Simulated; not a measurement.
# BH₂ (doublet): one geometry, many settings at angle H2–B1–H3 = 67.6°

Aim: run BH₂ (doublet) at one geometry under a spread of methods and options, and see what each costs and gives.

Program: an electronic-structure code, Gaussian basis. Level of theory: the settings change from run to run. These are calculated values, not measurements.

13 further runs of the same task are left out: 1 for a mislabelled method, 8 that didn't finish, 4 set aside as unsound or not needed.

## Step 1: What is computed

The geometry derives from a PBE0/def2-TZVP stationary point (not a proven minimum). One angle is set to the value named; bond lengths are kept.

3 atoms, charge 0, spin multiplicity 2.

Atoms are counted from 1 here; the program's logs count them from 0.

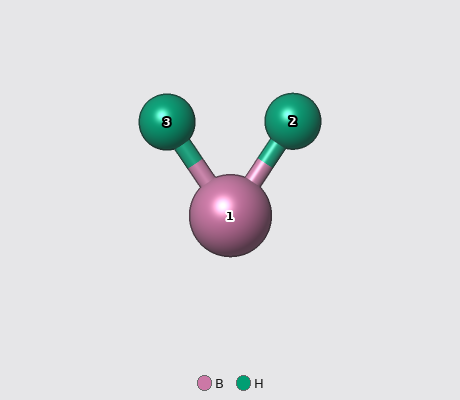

The geometry (boron pink, hydrogen teal); atoms are numbered from 1 in the order of the file.

## Step 2: CASCI(5,3)/cc-pVDZ

Contents of in.yaml:

```yaml
crystal:
  periodic: [false, false, false]
  atoms:
    - {symbol: B, position_ang: [0.000000, -0.155576, 0.000000]}
    - {symbol: H, position_ang: [0.000000, 0.834343, -0.662693]}
    - {symbol: H, position_ang: [0.000000, 0.834343, 0.662693]}
basis:
  gaussian: {orbitals: cc-pVDZ}
magnetization: {spin_polarized: false, initial_magnetization: 1}
correlation: {active_space: {window: {electrons: 5, orbitals: 3}, fixed_orbitals: true}}
```

Run with:

```bash
$ dft run in.yaml --threads 1 --pin off --events-out ev --progress --plain --max-ram 2393MiB
```

What it wrote:

```text
Functional definition: HF
  name "HF"
  cite "Fock, Z. Phys. 61, 126 (1930) doi:10.1007/BF01340294"
  parent pbe
  exchange = exact_x
  correlation = 0
219 factors; integrals over basis functions are off by at most 1.6e-3 eV
mean field evaluation 1: about -697.7536 eV, gradient 8.7e0 eV
mean field evaluation 2: about -697.7535 eV, gradient 8.7e0 eV
mean field evaluation 4: about -698.6048 eV, gradient 4.9e-1 eV
mean field evaluation 8: about -698.6074 eV, gradient 6.7e-5 eV
mean field -698.60735209 eV, -25.6733466563 hartree, gradient 5.2e-7 eV, S^2 0.750000; 0 other end points of the search recorded, 0 dependent functions left out
reference -698.60735209 eV, -25.6733466563 hartree; 4, 3 occupied and 20, 21 virtual orbitals, 219 factors
state -698.60735209 eV, -25.6733466563 hartree
Total energy: -698.60735209 eV, -25.6733466563 hartree
```

It took 0.09 s on 1 thread of Arm Neoverse V1, shared host.

From the report: 2 determinants; active occupations 2.00, 2.00, 1.00. With so small a space the active step adds no correlation: the energy is the mean field's.

## Step 3: CCSDT(Q)/B on UHF/def2-SVP

Contents of in.yaml:

```yaml
crystal:
  periodic: [false, false, false]
  atoms:
    - {symbol: B, position_ang: [0.000000, -0.155576, 0.000000]}
    - {symbol: H, position_ang: [0.000000, 0.834343, -0.662693]}
    - {symbol: H, position_ang: [0.000000, 0.834343, 0.662693]}
basis:
  gaussian: {orbitals: def2-SVP}
magnetization: {spin_polarized: true, initial_magnetization: 1}
correlation: {method: ccsdt_q_b, electrons: valence}
accuracy: high
scf: {lower_state_search: light}
```

Same command.

What it wrote, cut to the lines that bear on the results:

```text
Functional definition: HF
  name "HF"
  cite "Fock, Z. Phys. 61, 126 (1930) doi:10.1007/BF01340294"
  parent pbe
[...]
481 factors; integrals over basis functions are off by at most 2.4e-9 eV
[...]
mean field -698.07756160 eV, -25.6538772149 hartree, gradient 2.8e-8 eV, S^2 0.761293; 4 other end points of the search recorded, 0 dependent functions left out
determinant -698.07756160 eV, -25.6538772149 hartree, with singles and doubles -700.50458580 eV, -25.7430687091 hartree
determinant -695.80145300 eV, -25.5702317666 hartree, with singles and doubles -698.55235742 eV, -25.6713256394 hartree
determinant -695.77779810 eV, -25.5693624650 hartree, with singles and doubles -697.92110806 eV, -25.6481276533 hartree
determinant -694.98109239 eV, -25.5400840701 hartree, with singles and doubles -697.80633616 eV, -25.6439098636 hartree
determinant -694.76975542 eV, -25.5323175797 hartree, with singles and doubles -697.79999353 eV, -25.6436767763 hartree
1 core orbitals not correlated: weight in the atoms' cores, before any rotation towards them, 1.000 or more for the frozen orbitals, at most 0.000 for the correlated occupied ones
reference -698.07756160 eV, -25.6538772149 hartree; 3, 2 occupied and 20, 21 virtual orbitals, 481 factors
second order -1.89681082 eV of doubles, -0.00000000 eV of singles
cycle   1  -2.27205029 eV  change   -3.8e-1 eV  update   4.6e-2
[...]
cycle  21  -2.48090964 eV  change  -3.0e-10 eV  update  2.7e-10
perturbative correction -0.00089203 eV, -0.0000327817 hartree
Total energy: -700.55936328 eV, -25.7450817444 hartree
```

Run time: 2.7 s. Hardware: 1 thread of Arm Neoverse V1, shared host.

From the report: ⟨S²⟩ of the determinant 0.761 (pure doublet: 0.75); correlation -2.4818 eV; T1 0.013; largest double amplitude 0.05.

## Step 4: CISD/cc-pVTZ

Contents of in.yaml:

```yaml
crystal:
  periodic: [false, false, false]
  atoms:
    - {symbol: B, position_ang: [0.000000, -0.155576, 0.000000]}
    - {symbol: H, position_ang: [0.000000, 0.834343, -0.662693]}
    - {symbol: H, position_ang: [0.000000, 0.834343, 0.662693]}
basis:
  gaussian: {orbitals: cc-pVTZ}
magnetization: {spin_polarized: false, initial_magnetization: 1}
hamiltonian: {pseudopotentials: {relativity: none}}
correlation: {active_space: {ras: {orbitals: [3, 1, 54], electrons: 7, max_holes: 2, max_particles: 2}, fixed_orbitals: true}}
accuracy: high
```

Launched as before.

What it wrote:

```text
Functional definition: HF
  name "HF"
  cite "Fock, Z. Phys. 61, 126 (1930) doi:10.1007/BF01340294"
  parent pbe
  exchange = exact_x
  correlation = 0
926 factors; integrals over basis functions are off by at most 2.9e-9 eV
mean field evaluation 1: about -697.8983 eV, gradient 9.2e0 eV
mean field evaluation 2: about -697.8976 eV, gradient 9.2e0 eV
mean field evaluation 4: about -698.8034 eV, gradient 5.6e-1 eV
mean field evaluation 8: about -698.8063 eV, gradient 2.8e-4 eV
mean field -698.80634616 eV, -25.6806595533 hartree, gradient 1.8e-8 eV, S^2 0.750000; 0 other end points of the search recorded, 0 dependent functions left out
reference -698.80634616 eV, -25.6806595533 hartree; 4, 3 occupied and 54, 55 virtual orbitals, 926 factors
state -701.99255345 eV, -25.7977505117 hartree
Total energy: -701.99255345 eV, -25.7977505117 hartree
```

Wall time 1.8 s (1 thread of Arm Neoverse V1, shared host).

From the report: 19,620 determinants.

## Step 5: CCSDT(Q) on UHF/aug-cc-pVDZ

Contents of in.yaml:

```yaml
crystal:
  periodic: [false, false, false]
  atoms:
    - {symbol: B, position_ang: [0.000000, -0.155576, 0.000000]}
    - {symbol: H, position_ang: [0.000000, 0.834343, -0.662693]}
    - {symbol: H, position_ang: [0.000000, 0.834343, 0.662693]}
basis:
  gaussian: {orbitals: aug-cc-pVDZ}
magnetization: {spin_polarized: true, initial_magnetization: 1}
correlation: {method: ccsdt_q, electrons: valence}
output: {forces: true}
```

Launched as before.

What it wrote, cut to the lines that bear on the results:

```text
Functional definition: HF
  name "HF"
  cite "Fock, Z. Phys. 61, 126 (1930) doi:10.1007/BF01340294"
  parent pbe
[...]
670 factors; integrals over basis functions are off by at most 1.4e-7 eV
[...]
mean field -698.68117528 eV, -25.6760596086 hartree, gradient 1.8e-6 eV, S^2 0.761294; 8 other end points of the search recorded, 0 dependent functions left out
determinant -698.68117528 eV, -25.6760596086 hartree, with singles and doubles -701.23248760 eV, -25.7698186070 hartree
determinant -696.54881377 eV, -25.5976967685 hartree, with singles and doubles -699.42641031 eV, -25.7034464908 hartree
determinant -696.40164071 eV, -25.5922882582 hartree, with singles and doubles -698.64249684 eV, -25.6746382019 hartree
determinant -695.70948837 eV, -25.5668521289 hartree, with singles and doubles -698.55764428 eV, -25.6715199279 hartree
[...]
determinant -695.26896334 eV, -25.5506631325 hartree, with singles and doubles -698.13189375 eV, -25.6558738845 hartree
1 core orbitals not correlated: weight in the atoms' cores, before any rotation towards them, 1.000 or more for the frozen orbitals, at most 0.000 for the correlated occupied ones
reference -698.68117528 eV, -25.6760596086 hartree; 3, 2 occupied and 37, 38 virtual orbitals, 670 factors
second order -1.97579348 eV of doubles, -0.00000000 eV of singles
cycle   1  -2.37002175 eV  change   -3.9e-1 eV  update   4.9e-2
[...]
cycle  15  -2.59883357 eV  change    2.7e-7 eV  update   2.2e-7
perturbative correction -0.00111940 eV, -0.0000411373 hartree
[...]
Total energy: -701.28112826 eV, -25.7716061181 hartree
Atom 0 at     0.000000    -0.155576     0.000000 Å, force    -0.000000     1.662673     0.000000 eV/Å
Atom 1 at     0.000000     0.834343    -0.662693 Å, force     0.000000    -0.831336    -3.682759 eV/Å
Atom 2 at     0.000000     0.834343     0.662693 Å, force     0.000000    -0.831336     3.682759 eV/Å
Dipole moment:    -0.000000     0.018953    -0.000000 e Å
```

Run time: 34 s. Hardware: 1 thread of Arm Neoverse V1, shared host; peak memory 0.79 GiB.

From the report: ⟨S²⟩ of the determinant 0.761 (pure doublet: 0.75); correlation -2.6000 eV; T1 0.014; largest double amplitude 0.04.

## Step 6: The runs in one table

Where basis and cores are those of an earlier FCI/aug-cc-pVDZ run (-701.2813 eV), and the state is the same kind, the miss against it is given.

```tsv
level	correlated	functions	energy (eV)	from FCI (meV)	time
CASCI(5,3)/cc-pVDZ		24	-698.6074		0.09 s
CCSDT(Q)/B on UHF/def2-SVP	valence	24	-700.5594		2.7 s
CISD/cc-pVTZ	all	58	-701.9926		1.8 s
CCSDT(Q) on UHF/aug-cc-pVDZ	valence	41	-701.2811	0.2	34 s
```

## Step 7: Results

```
quantity                              value
    runs                                  4
quickest         CASCI(5,3)/cc-pVDZ, 0.09 s
 slowest  CCSDT(Q) on UHF/aug-cc-pVDZ, 34 s
```

What this shows: Total energies in different bases, with other cores or another treatment of relativity can't be set against each other. CCSDT(Q) on UHF/aug-cc-pVDZ took 378 times as long as CASCI(5,3)/cc-pVDZ; the jobs differ in more than the method.
